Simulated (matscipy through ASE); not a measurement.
System: Si, space group Fd-3m (No. 227).

The given structure:
```xyz
8
Lattice="5.4437 0.0000 0.0000 0.0000 5.4437 0.0000 0.0000 0.0000 5.4437" Properties=species:S:1:pos:R:3 pbc="T T T"
Si    2.7219    0.0000    2.7219
Si    2.7219    2.7219    0.0000
Si    0.0000    2.7219    2.7219
Si    0.0000    0.0000    0.0000
Si    4.0828    4.0828    1.3609
Si    1.3609    4.0828    4.0828
Si    1.3609    1.3609    1.3609
Si    4.0828    1.3609    4.0828
```

How it was computed, with matscipy through ASE ASE 3.29.0, matscipy 1.3.0: interatomic potential or force field; energies at scaled volumes of the given cell, shape and fractions fixed unless a setting frees them, counted from the fit's minimum, third-order Birch-Murnaghan fit.

- method: Tersoff-Brenner
- potentials: Erhart_PRB_71_035211_Si

What does the calculation give for the energy against volume? The volume takes the values 19.21, 19.41, 19.61, 19.81, 20.01, 20.21, 20.41, 20.61, 20.81 Å³/atom.

A third-order Birch–Murnaghan fit gives V0 = 20.01 Å³/atom, B0 = 99.1 GPa and B′ = 4.3. The energy is 10.64 meV/atom at volume 19.21 Å³/atom and 9.23 meV/atom at 20.81 Å³/atom; the lowest computed point is at volume 20.01 Å³/atom (0.00 meV/atom).

```json
{"volume (Å³/atom)": "19.21", "energy (meV/atom)": "10.64"}
{"volume (Å³/atom)": "19.41", "energy (meV/atom)": "5.88"}
{"volume (Å³/atom)": "19.61", "energy (meV/atom)": "2.57"}
{"volume (Å³/atom)": "19.81", "energy (meV/atom)": "0.63"}
{"volume (Å³/atom)": "20.01", "energy (meV/atom)": "0.00"}
{"volume (Å³/atom)": "20.21", "energy (meV/atom)": "0.61"}
{"volume (Å³/atom)": "20.41", "energy (meV/atom)": "2.39"}
{"volume (Å³/atom)": "20.61", "energy (meV/atom)": "5.28"}
{"volume (Å³/atom)": "20.81", "energy (meV/atom)": "9.23"}
```

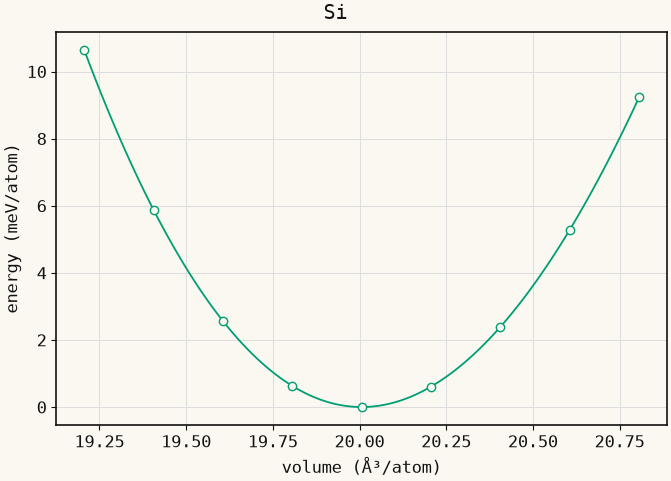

The calculation behind this took 0.89 s on one thread of Arm Neoverse V2. The host was shared with other jobs, which can slow a run.
